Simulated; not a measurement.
# The self-interstitial Si_i (6-fold void) in SiO2 (P3_221) at charge +1, part 2 of 3

Wanted: the geometry of Si_i (6-fold void) at charge +1 in SiO2 (P3_221), and the states that it brings. We take a cell of 72 host atoms with 1 Si put in.

Plane-wave PAW DFT, PBEsol, HSE06 and PBE0; relaxation and single points of a defect supercell at fixed charge in a uniform background.

So far: The structure; Geometry, PBEsol.

## Step 2: Geometry, PBEsol (continued)

Level of this step: plane-wave PAW DFT, PBEsol; relaxation of all atoms of a supercell at fixed charge in a uniform background; PAW set soft_1.

Step by step:

```csv
step,energy less that of the first step (eV),largest force component (eV/Å)
1,0.0000,5.0106
2,-2.8803,3.1080
3,-4.5860,1.4064
4,-5.0551,0.7238
5,-4.8799,1.6028
6,-5.2075,0.1589
7,-5.2169,0.2054
8,-5.2376,0.1198
9,-5.2532,0.0810
10,-5.2589,0.0560
11,-5.2603,0.0258
12,-5.2607,0.0203
13,-5.2607,0.0447
14,-5.2610,0.0088
```

Relaxation steps 5, 13 were tried and not accepted.

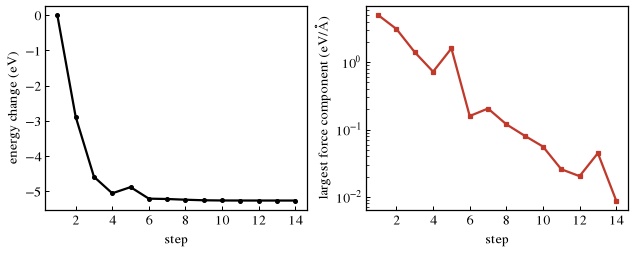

Energy and largest force along the relaxation.

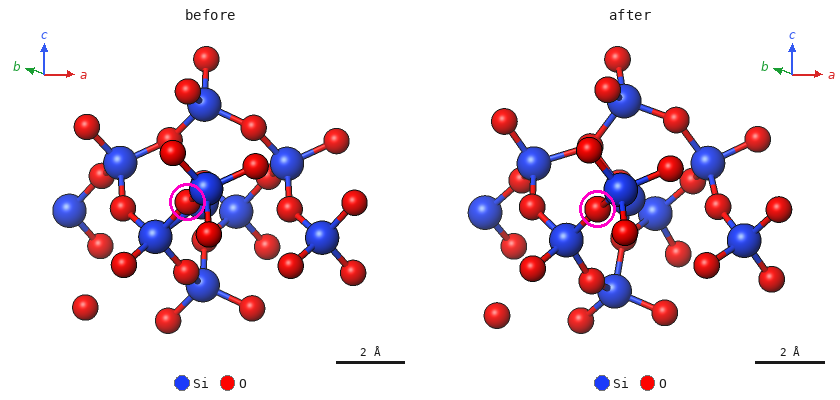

Before and after: the atoms that start within 5 Å of the centre. O23, which moves most, is ringed if it is among them. Bonds to atoms that aren't drawn are left out.

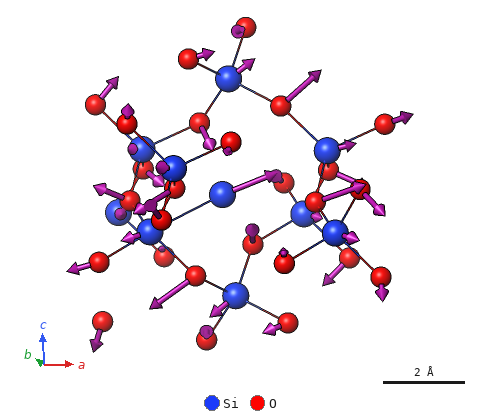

Displacements in the relaxation from the typed sites near the centre, exaggerated, the mean shift taken out; the longest in the cell stands for 0.37 Å. Bonds to atoms that aren't drawn are left out.

The atoms that moved most (Å, from the sites as typed, ahead of the random displacement, the mean shift of all atoms taken out):

```csv
atom,dx,dy,dz,length
O23,-0.161,-0.311,-0.127,0.372
O43,0.344,-0.011,0.115,0.363
O9,-0.286,-0.067,-0.200,0.356
Si73,0.322,0.078,0.125,0.354
O51,0.194,0.208,0.201,0.348
O40,0.093,-0.242,0.140,0.295
O17,0.157,-0.205,-0.141,0.294
O25,0.011,-0.255,0.143,0.293
```

The largest force component ends at 0.0088 eV/Å, within the tolerance of 0.02 eV/Å. The energy fell by 5.26 eV, counted from the randomly displaced start.

Neighbours of Si73 at the end:

```csv
atom,distance (Å)
O40,1.946
O17,1.948
Si47,2.633
Si3,2.646
O43,2.665
O23,2.672
O51,2.702
O9,2.706
```

## Step 3: Geometry, HSE06

A change of functional changes the forces, most of all where a carrier localises, so the structure is relaxed again under HSE06.

The sampling is now the zone centre alone.

Contents of qp1_M1.hrelax/input.yaml:

```yaml
crystal:
  checkpoint: "../qp1_M1.relax.run"
  host: checkpoint
total_charge: 1
basis:
  ecutwfc: 420
  xc_grid: 2
hamiltonian:
  xc: hse06
  pseudopotentials: { kind: paw, paw: { folder: soft_1 } }
kpoints:
  mp_grid: { grid: [1, 1, 1] }
magnetization:
  spin_polarized: true
  initial_magnetization: 1
  spin_locking: { lock_magnetization: hard }
scf:
  occupations: { method: fixed }
  max_iter: 100
output:
  forces: true
  charged_corrections:
    epsilon: [2.49, 2.49, 2.52]
    static_epsilon: [4.63, 4.63, 4.85]
    defect_position: [0.463281, 0.173531, 0.405135]
relax:
  f_tol: 0.03
  max_steps: 40
  escape_saddle: false
checkpoint:
  read: "../qp1_M1.relax.run"
  write: "../qp1_M1.hrelax.run"
  compress: false
  write_wavefunctions: true
  write_every: 100000
```

Run with:

```bash
$ dft run input.yaml --threads 8 --pin off --max-ram 18841MiB --backend cpu --events-out ev --progress --plain --runs-dir out
```

Numbers of over 12 decimals in the logs are rounded to 6 here.

The program printed:

```text
[...]
Warning: checkpoint.read: hamiltonian.xc differs: saved pbesol, current hse06; the SCF iterates under this deck's functional from the saved state
crystal.checkpoint: the structure is that of <dir>, a `relax` run, at its step 14: its result, under pbesol at a charge of 1 e; 73 atoms read, 0 with a starting moment; this deck's functional is hse06; crystal.structure_sha256 for this input is
exact exchange: scf.exx.singularity resolves to wigner_seitz, which cuts the screened interaction at the faces of the exchange supercell's Wigner-Seitz cell, so that each pair interacts once, at the shortest of its separations (the periodic images that this [...]
[...]
davidson cushion auto → on  (no smearing: the cushion is to keep the highest requested band from converging to the state above it; pin scf.eigensolver.cushion to override)
Crystal: 73 atoms, lattice volume = 923.038 Å³
Basis set: ecut = 420 eV, 18049 PW (Γ), exchange–correlation on 144×144×150 points (8 copies of the dense FFT grid, shifted against one another)
Bands: 267, of which v1, the nominal top of the filled ones, is band 194 counted from 1 (193 counted from 0)
Symmetry: 1 space group operations
[...]
k-points: 1
[...]
Starting moments: Σ|m| = 1 μB on 73 of 73 sites; this step starts from the density that it was given
[...]
iter 1 solved again at ethr=2.55e-4 eV; its pass at ethr=1.00e-1 eV (dr2=9.88e-1 eV) is discarded
[...]
SCF iter   2: F=—  HF=-43213.798412 eV  |F-HF|=—  |Δ(HF+E_count)|=   2.76e-1  Δρ=1.02e-3 (↑1.02e-3 ↓1.01e-3)  dr2=3.41e-2  dr2_m=1.32e-4  M=1.000 μB ∫|m|=1.105 μB  β_m=0.33  ethr=1.34e-5  ⟨swp⟩=4.5  Hψ=2845  notcnv=0
eigensolver tolerance schedule: the retry pair's looser diagonalisation over-reported the residual by 0.52 of it (diagonalisation noise at 0.57 of the residual, at the tolerance the schedule requests for it); [...]
SCF iter   3: F=—  HF=-43213.789677 eV  |F-HF|=—  |Δ(HF+E_count)|=   8.73e-3  Δρ=3.18e-4 (↑3.18e-4 ↓3.01e-4)  dr2=1.81e-3  dr2_m=6.01e-5  M=1.000 μB ∫|m|=1.106 μB  β_m=0.50  ethr=8.81e-6  ⟨swp⟩=3.0  Hψ=1184  notcnv=0
[...]
SCF iter   9: F=-43213.789765 eV  HF=-43213.789765 eV  |F-HF|=1.41e-8  |Δ(HF+E_count)|=   2.96e-7  Δρ=1.83e-6 (↑1.52e-6 ↓1.83e-6)  dr2=2.87e-8  dr2_m=1.53e-8  M=1.000 μB ∫|m|=1.111 μB  ethr=5.24e-11  ⟨swp⟩=5.0  Hψ=1640  notcnv=0
SCF 1 converged in 9 iterations: F = -43213.789765 eV  dr2 = 2.87e-8
[...]
Exchange kernel: α = 0.2500, screened, ω = 0.2079 Å⁻¹, Wigner–Seitz truncation, v(0) = 894.8054 eV·Å³, q-mesh 1×1×1, nearest image of the exchange supercell L = 9.90 Å, pair-density grid 45×45×54, without the augmentation charges, whose exchange is taken in [...]
Frozen-core exchange: fock
[...]
SCF iter   6: F=-43221.938555 eV  HF=-43221.938564 eV  |F-HF|=8.89e-6  |Δ(HF+E_count)|=   2.51e-4  Δρ=3.50e-5 (↑3.50e-5 ↓3.42e-5)  dr2=2.00e-5  dr2_m=2.31e-6  M=1.000 μB ∫|m|=1.171 μB  ethr=2.08e-7  ⟨swp⟩=4.0  Hψ=1504  notcnv=0
SCF 2 stopped early in 6 iterations: F = -43221.938555 eV  dr2 = 2.00e-5
  Residual-converged pass: ⟨swp⟩=4.0  Hψ=1671  notcnv=0  max |occ|·‖R‖ = 5.5e-6 eV (tolerance 6.7e-6 eV)  dr2=1.96e-5  dr2_m=2.33e-6  dr2_onsite=1.54e-6  max |Δocc| = 0.0e0
hybrid outer 1: dexx = +1.439e-1 eV, tail = 1.86e-4 eV
SCF iter   1: F=—  HF=-43221.937407 eV  |F-HF|=—  |Δ(HF+E_count)|=         —  Δρ=1.66e-5 (↑1.65e-5 ↓1.66e-5)  dr2=1.68e-6  dr2_m=8.60e-7  M=1.000 μB ∫|m|=1.172 μB  β_m=0.30  ethr=2.40e-7  ⟨swp⟩=7.0  Hψ=1334  notcnv=0
[...]
SCF iter   4: F=-43221.937415 eV  HF=-43221.937415 eV  |F-HF|=2.57e-9  |Δ(HF+E_count)|=   3.91e-7  Δρ=2.96e-6 (↑2.90e-6 ↓2.96e-6)  dr2=8.29e-8  dr2_m=4.20e-8  M=1.000 μB ∫|m|=1.172 μB  ethr=9.07e-11  ⟨swp⟩=10.0  Hψ=1572  notcnv=0  defer=7
SCF 3 converged in 4 iterations: F = -43221.937415 eV  dr2 = 8.29e-8
[...]
hybrid outer 2: dexx = +3.513e-6 eV, tail = 2.95e-7 eV, Δε = 1.72e-3 eV (about 7.46e-5 eV left of the loop's levels), ΔF = 3.84e-3 eV/Å (tail 7.77e-4)
this state was not tested for a lower state beside it, because the functional holds exact exchange (a hybrid, or Hartree-Fock), whose exchange loop this test does not read (fock_operator); [...]
relax step   1: F+E_penalty+E_count = -43221.93741478 eV  Δ(F+E_penalty+E_count) = +0.000e0 eV  max|allowed force component| = 3.022e-1 eV/Å  Δτ_max = 0.0000 Å  (19 SCF iters, accepted)
[...]
relax step   2: F+E_penalty+E_count = -43222.00894282 eV  Δ(F+E_penalty+E_count) = -7.153e-2 eV  max|allowed force component| = 2.159e-1 eV/Å  Δτ_max = 0.0210 Å  (7 SCF iters, dr2 threshold 5.71e-6 eV, accepted)
relax step   3: F+E_penalty+E_count = -43222.05731188 eV  Δ(F+E_penalty+E_count) = -4.837e-2 eV  max|allowed force component| = 5.665e-1 eV/Å  Δτ_max = 0.2000 Å  (12 SCF iters, dr2 threshold 2.91e-6 eV, accepted)
relax step   4: F+E_penalty+E_count = -43221.81130563 eV  Δ(F+E_penalty+E_count) = +2.460e-1 eV  max|allowed force component| = 1.175e0 eV/Å  Δτ_max = 0.0551 Å  (9 SCF iters, dr2 threshold 1.00e-4 eV, rejected (line search))
relax step   5: F+E_penalty+E_count = -43222.12041001 eV  Δ(F+E_penalty+E_count) = -6.310e-2 eV  max|allowed force component| = 1.253e-1 eV/Å  Δτ_max = 0.0275 Å  (10 SCF iters, accepted)
relax step   6: F+E_penalty+E_count = -43222.15360053 eV  Δ(F+E_penalty+E_count) = -3.319e-2 eV  max|allowed force component| = 1.710e-1 eV/Å  Δτ_max = 0.1000 Å  (13 SCF iters, dr2 threshold 9.81e-7 eV, accepted)
relax step   7: F+E_penalty+E_count = -43222.16745155 eV  Δ(F+E_penalty+E_count) = -1.385e-2 eV  max|allowed force component| = 1.011e-1 eV/Å  Δτ_max = 0.0637 Å  (13 SCF iters, dr2 threshold 1.83e-6 eV, accepted)
relax step   8: F+E_penalty+E_count = -43222.17118722 eV  Δ(F+E_penalty+E_count) = -3.736e-3 eV  max|allowed force component| = 3.202e-2 eV/Å  Δτ_max = 0.0273 Å  (10 SCF iters, dr2 threshold 3.57e-6 eV, accepted)
[...]
relax step   9: F+E_penalty+E_count = -43222.17183137 eV  Δ(F+E_penalty+E_count) = -6.441e-4 eV  max|allowed force component| = 2.831e-2 eV/Å  Δτ_max = 0.0258 Å  (10 SCF iters, accepted)
hybrid SCF converged: 2 outer / 10 inner (+0 warm-up), last move |dexx| = 1.64e-5 eV, tail = 1.82e-7 eV
Magnetization: 1.0000 μB (194.0000 up, 193.0000 down)
Absolute magnetization: 1.1716 μB (∫|ρ↑−ρ↓|, with the PAW one-centre terms)
[...]
Per-site moments (μB) at R_I (Å): [(1.2324013360343762e-6, 0.662734), (3.8290644201386795e-5, 0.661907), (0.0021183, 0.664102), [... 70 left out ...]
Free energy (F): -43222.171831 eV
[...]
Internal energy: -43222.171831 eV  (E = F + TS)
E sigma→0 (E₀):  -43222.171831 eV
Fermi energy:    5.254943 (↑ 5.254943, ↓ 2.887827) eV
[...]
--- Forces (eV/Å), atoms counted from 1 ---
  atom   1  Si    -0.00349206     0.00060086     0.00674628
  atom   2  Si     0.00304988    -0.00449137    -0.00873335
  atom   3  Si     0.02651696    -0.00890273    -0.00616026
  [... 3 atoms left out ...]
  atom   7  O     -0.01648804     0.00980444     0.01762522
  [... 1 atom left out ...]
  atom   9  O      0.00993112     0.01503908     0.00533575
  [... 1 atom left out ...]
  atom  11  Si     0.01714667    -0.00117257    -0.00577168
  [... 5 atoms left out ...]
  atom  17  O     -0.01602603    -0.00126598     0.01574094
  [... 5 atoms left out ...]
  atom  23  O      0.01329829    -0.00974677    -0.00175967
  [... 13 atoms left out ...]
  atom  37  Si    -0.00266799    -0.01244047     0.01678179
  [... 2 atoms left out ...]
  atom  40  O      0.00817462     0.01382790    -0.01737203
  [... 2 atoms left out ...]
  atom  43  O      0.00451682    -0.01907939     0.00146305
  [... 29 atoms left out ...]
  atom  73  Si    -0.00029076    -0.00245277     0.00102512
  max |Σ_I F_I| component: 9.04e-4 eV/Å
[...]
--- Band table (eV) ---
[...]
guard bands above this table: 25 of the run's 267 bands. The solve was not asked for them (output.publish_guard_bands: true or output.eigenvalues: true publishes all)
--- Relaxed structure (9 steps of the walk, 8 accepted, 0 SCFs on fresh bases) ---
  F+E_penalty+E_count = -43222.17183137 eV   max|allowed force component| = 2.831e-2 eV/Å
  atoms:
    - { symbol: Si, position: [-0.006366, 0.238949, 0.158537] }
    - { symbol: Si, position: [0.270471, 0.285265, -0.005082] }
    - { symbol: Si, position: [0.208474, -0.023463, 0.326408] }
    [... 3 atoms left out ...]
    - { symbol: O, position: [0.175559, 0.093738, 0.410282] }
    [... 1 atom left out ...]
    - { symbol: O, position: [0.326915, 0.062554, 0.208585] }
    [... 1 atom left out ...]
    - { symbol: Si, position: [0.258779, 0.243379, 0.499001] }
    [... 5 atoms left out ...]
    - { symbol: O, position: [0.432639, 0.259011, 0.542873] }
    [... 5 atoms left out ...]
    - { symbol: O, position: [0.247873, 0.866991, 0.410720] }
    [... 13 atoms left out ...]
    - { symbol: Si, position: [0.476315, 0.220051, 0.159233] }
    [... 2 atoms left out ...]
    - { symbol: O, position: [0.565926, 0.325612, 0.289715] }
    [... 2 atoms left out ...]
    - { symbol: O, position: [0.750671, 0.118445, 0.421853] }
    [... 29 atoms left out ...]
    - { symbol: Si, position: [0.499230, 0.168632, 0.416280] }
```

It took 14 min on 8 threads of Arm Neoverse V2, shared host; peak memory 2.7 GiB; 1.7 h of CPU time.

The steps of the relaxation:

```csv
step,energy less that of the first step (eV),largest force component (eV/Å)
1,0.0000,0.3022
2,-0.0715,0.2159
3,-0.1199,0.5665
4,0.1261,1.1749
5,-0.1830,0.1253
6,-0.2162,0.1710
7,-0.2300,0.1011
8,-0.2338,0.0320
9,-0.2344,0.0283
```

Relaxation step 4 was tried and not accepted.

The atoms that moved most (Å):

```csv
atom,dx,dy,dz,length
O59,0.071,-0.198,-0.218,0.303
O25,0.131,-0.155,0.214,0.295
O43,0.174,-0.121,0.205,0.295
O23,0.009,-0.208,-0.197,0.287
O61,0.070,-0.185,0.133,0.238
O5,0.118,-0.150,-0.129,0.230
O41,0.104,-0.131,-0.087,0.188
O7,0.053,-0.152,0.084,0.181
```

The largest force component ends at 0.0283 eV/Å, within the tolerance of 0.03 eV/Å. The energy fell by 0.23 eV.

Neighbours of Si73 at the end:

```csv
atom,distance (Å)
O40,1.929
O17,1.929
O9,2.707
O51,2.707
Si3,2.717
Si47,2.718
O23,2.771
O43,2.771
```

## Step 4: Levels and charges at this geometry

This run also reports how far each state near the gap is spread, and the spin density at the nuclei.

Contents of qp1_M1.hyb/input.yaml:

```yaml
crystal:
  checkpoint: "../qp1_M1.hrelax.run"
  host: checkpoint
total_charge: 1
basis:
  ecutwfc: 420
  xc_grid: 2
hamiltonian:
  xc: hse06
  pseudopotentials: { kind: paw, paw: { folder: soft_1 } }
kpoints:
  mp_grid: { grid: [1, 1, 1] }
magnetization:
  spin_polarized: true
  initial_magnetization: 1
  spin_locking: { lock_magnetization: hard }
scf:
  occupations: { method: fermi_dirac, width: 0.01 }
  max_iter: 100
output:
  forces: true
  charged_corrections:
    epsilon: [2.49, 2.49, 2.52]
    static_epsilon: [4.63, 4.63, 4.85]
    defect_position: [0.463281, 0.173531, 0.405135]
  eigenvalues: true
  eigenstates: { localisation: true }
  populations: true
  efg: {}
  write_density: true
  write_potential: true
  volumetric_format: npy
checkpoint:
  read: "../qp1_M1.hrelax.run"
  write: "../qp1_M1.hyb.run"
  compress: false
  write_wavefunctions: false
  write_every: 100000
```

The program printed:

```text
[...]
Warning: checkpoint.read: where the exact-exchange loop starts from the saved orbitals it accepts no state on its first cycle, because this run fills its levels by another recipe than the state's run did (scf.occupations, or the total moment that [...]
[...]
Crystal: 73 atoms, lattice volume = 923.038 Å³
Basis set: ecut = 420 eV, 18049 PW (Γ), exchange–correlation on 144×144×150 points (8 copies of the dense FFT grid, shifted against one another)
Bands: 267, of which v1, the nominal top of the filled ones, is band 194 counted from 1 (193 counted from 0)
Symmetry: 1 space group operations
[...]
k-points: 1
[...]
Stability of the state it starts from, as read at its close in the collinear treatment: not read, because the functional holds exact exchange (a hybrid, or Hartree-Fock), whose exchange loop this test does not read (fock_operator); its run was given moments
[...]
atom  73  Si V_zz =   -12.871693   η = 0.2817   by run symmetry: allowed
[...]
F Makov-Payne    = n/a  (the rows are of the electrons' constant alone; dft place-levels tells what screens the charge)
[...]
--- Band table (eV) ---
[...]
--- Löwdin populations: 73 sites ---
  site symbol       q [e]    m [muB]
     0     Si      2.1953    -0.0000
     1     Si      2.1982    -0.0000
     2     Si      2.2763     0.0283
  [... 3 atoms left out ...]
     6      O      6.7627     0.0390
  [... 1 atom left out ...]
     8      O      6.7633     0.0470
  [... 1 atom left out ...]
    10     Si      2.2101     0.0016
  [... 5 atoms left out ...]
    16      O      6.7128     0.0056
  [... 5 atoms left out ...]
    22      O      6.7848     0.0262
  [... 13 atoms left out ...]
    36     Si      2.2148     0.0011
  [... 2 atoms left out ...]
    39      O      6.7128     0.0056
  [... 5 atoms left out ...]
    45     Si      2.2148     0.0011
  [... 26 atoms left out ...]
    72     Si      3.4033     0.6622
  spilling = 0.013829 (of n_electrons = 387.000000)
[key lines of the parts left out:]
Magnetization: 1.0000 μB (194.0000 up, 193.0000 down)
Free energy (F): -43222.171831 eV
Fermi energy:    6.439717 (↑ 7.067972, ↓ 5.256174) eV
```

Run time: 1.8 min. Hardware: 8 threads; peak memory 2.5 GiB.

The column dr2 measures how far the density is from self-consistency, as an energy; F and HF (Harris–Foulkes) agree once it is small.

States next to the filling edge at the first k-point, on the run's own zero (eigenstates.tsv). The participation number counts the atoms that a state is spread over, of 73; bands count from 0.

```csv
spin,band,energy (eV),occupation,participation,largest share on,share
down,187,1.207,1.00,21.3,O13,0.08
down,188,1.260,1.00,26.8,O58,0.08
down,189,1.290,1.00,32.9,O62,0.05
down,190,1.328,1.00,32.5,O25,0.06
down,191,1.357,1.00,24.0,O58,0.08
down,192,2.888,1.00,3.7,Si73,0.49
down,193,7.625,0.00,4.2,Si73,0.46
down,194,9.004,0.00,41.7,Si73,0.10
down,195,9.209,0.00,5.0,Si73,0.42
down,196,9.640,0.00,8.5,Si73,0.32
down,197,11.062,0.00,55.5,O5,0.03
up,188,1.251,1.00,26.7,O35,0.08
up,189,1.286,1.00,35.0,O70,0.04
up,190,1.317,1.00,32.9,O25,0.05
up,191,1.355,1.00,22.9,O58,0.09
up,192,2.365,1.00,4.7,Si73,0.41
up,193,5.255,1.00,3.9,Si73,0.49
up,194,8.881,0.00,11.5,Si73,0.27
up,195,9.131,0.00,4.9,Si73,0.42
up,196,9.315,0.00,19.9,Si73,0.19
up,197,11.049,0.00,55.9,O5,0.03
up,198,11.115,0.00,49.6,O6,0.04
```

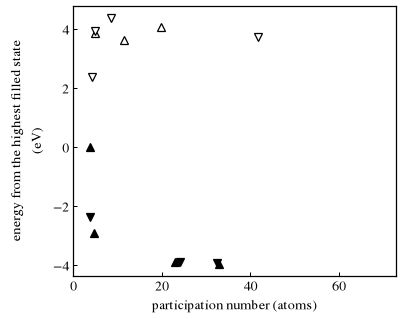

States next to the filling edge at the first k-point: energy against spread. Filled marks are occupied, open marks empty; triangles up and down are the spins.

Under HSE06 at the zone centre alone, the highest filled state is spin up, spread over 4 of 73 atoms, and the lowest empty one, 2.37 eV above it, is spin down, spread over 4 of 73 atoms.

Valence electrons by atom (Löwdin), nearest atoms first, with the excess over far atoms of the same element, which can also hold differences between inequivalent host sites (the log counts sites from 0):

```csv
atom,distance from the centre (Å),electrons,excess
Si73,0.40,3.403,1.207
O17,1.82,6.713,-0.071
O40,1.83,6.713,-0.071
Si3,2.44,2.276,0.080
O9,2.47,6.763,-0.021
O7,2.55,6.763,-0.021
Si11,2.65,2.210,0.014
O23,2.70,6.785,0.001
```

The largest moments in the atoms' spheres: Si73 0.16, O9 0.04, O51 0.04, O7 0.04, O41 0.04, O43 0.02 μB.

Isotropic hyperfine couplings from the contact spin densities (Fermi contact term with core polarisation, no dipolar part), the largest:

```csv
atom,isotope,distance from the centre (Å),contact spin density (e/Å³),A (MHz)
O9,17O,2.47,0.360,-32.3
O51,17O,3.01,0.359,-32.3
O43,17O,3.16,0.349,-31.4
O23,17O,2.70,0.349,-31.4
O7,17O,2.55,0.227,-20.4
O41,17O,3.15,0.226,-20.3
Si47,29Si,3.09,-0.0721,9.5
Si3,29Si,2.44,-0.0712,9.4
Si11,29Si,2.65,0.0462,-6.1
Si57,29Si,3.02,0.0462,-6.1
```

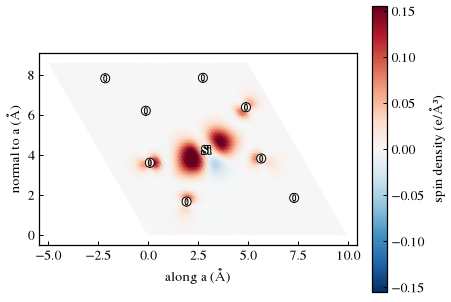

Spin density in the ab plane at fractional z = 0.405, through the centre, with atoms of O and Si within 0.45 Å of it.

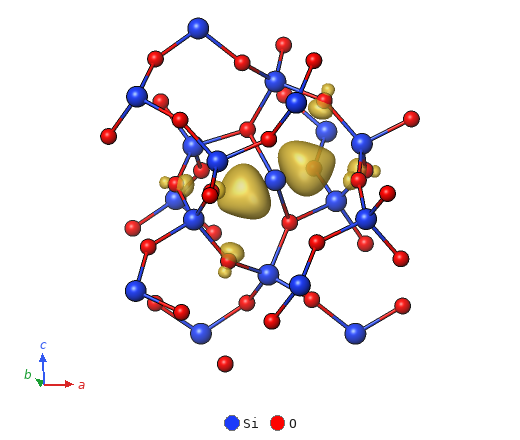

Surface of spin density = 0.059 e/Å³, which holds about 50 % of the integral of its size. Atoms within 5.5 Å of the centre are drawn. Bonds to atoms that aren't drawn are left out.

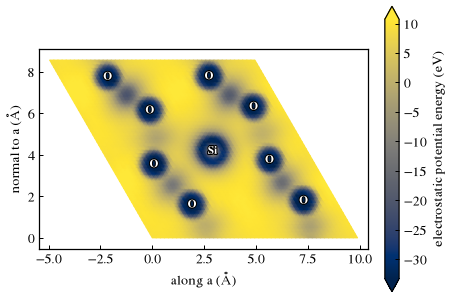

Electrostatic potential energy in the ab plane at fractional z = 0.405, through the centre, with atoms of O and Si within 0.45 Å of it. With pseudopotentials it is smooth inside the atoms' cores, unlike the true potential.

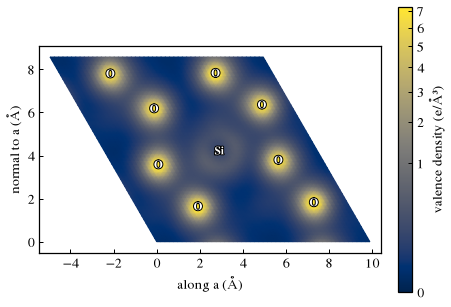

Valence density in the ab plane at fractional z = 0.405, through the centre, with atoms of O and Si within 0.45 Å of it. It is the smooth field of the valence electrons, not physical close to the nuclei. The colour scale is stretched toward low values.

[end of part 2 of 3]

[Logs are printed without paths, hosts, clocks, repeated set-up lines and the standing remarks that a program may print on its own settings, such as how far it seeks lower states.]

[Hosts, paths, dates, database ids (printed as entryN), source tags and the programs' standing remarks are cut or masked in the printed files.]

[A defect's name tells the site on which it was built; relaxed atoms can leave that site.]

[For some hosts the program warned that the k-mesh of the response run may be too coarse for force constants and the static dielectric constant; such warnings are not shown here.]
